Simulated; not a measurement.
# Formation energy of Cl_i in SrCl₂

A Cl interstitial, placed in a void with 8 neighbours (Cl_i) in SrCl₂ (Fm3̄m), in a supercell of 54 atoms, by r²SCAN, at geometries from PBEsol. Zero on the horizontal axis is the valence edge.

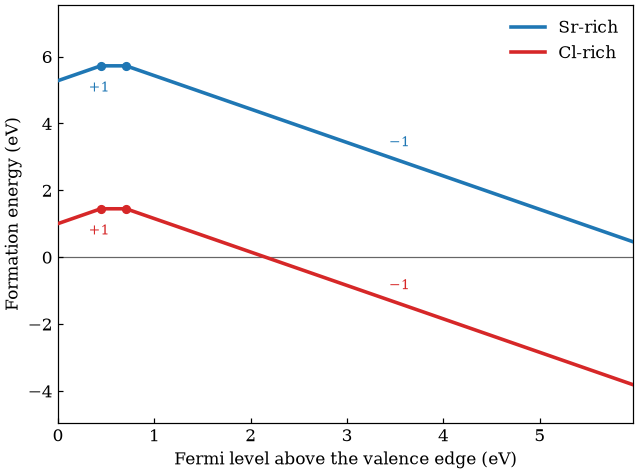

From the valence edge to the conduction edge the lowest charge state goes +1 → 0 → −1. The transition levels are ε(+1/0) = 0.44 eV and ε(0/−1) = 0.71 eV above the valence edge. Going from Sr-rich to Cl-rich conditions lowers all formation energies by 4.28 eV and leaves the transition levels where they are. Under Cl-rich conditions the energy falls below zero for some positions of the Fermi level, where the crystal would take up the defect by itself. Each limit is set by that element alone; where another compound of these elements is stable, the true range is narrower. Charge states from +1 to −1 were run. Only this site was run; in some charge states another one may be lower. Charged states carry corrections for the periodic images and the potential's zero, of up to 0.33 eV. The gap is 5.97 eV in r²SCAN, as a rule still less than the measured one.

Unless a measurement is named, the values are calculated.

Wall times in the study that this comes from, which may hold more runs than are used here, all on 4 threads of Arm Neoverse V1, shared host:

| run | level | formula | atoms | charge | k-mesh | cutoff | wall time |
| --- | --- | --- | --- | --- | --- | --- | --- |
| SCF | r2SCAN | Sr18Cl37 | 55 | -1 | 1×1×1 | 500 eV | 58 s |
| SCF and fields at the nuclei | r2SCAN, spin-polarised | Sr18Cl37 | 55 | 0 | 1×1×1 | 500 eV | 2.8 min |
| SCF | r2SCAN | Sr18Cl37 | 55 | +1 | 1×1×1 | 500 eV | 59 s |
| SCF and fields at the nuclei | r2SCAN, spin-polarised | Sr18Cl37 | 55 | +1 | 1×1×1 | 500 eV | 3.1 min |
| SCF and bands | r2SCAN | SrCl2 | 3 | 0 | 2×3×3 | 500 eV | 6.2 s |
| place-levels (post-processing) | r2SCAN | Sr18Cl37 | 55 | 0 | – | – | 0.26 s |

Each time is that of one step. Some steps read the files of earlier runs, which need not all be listed here.
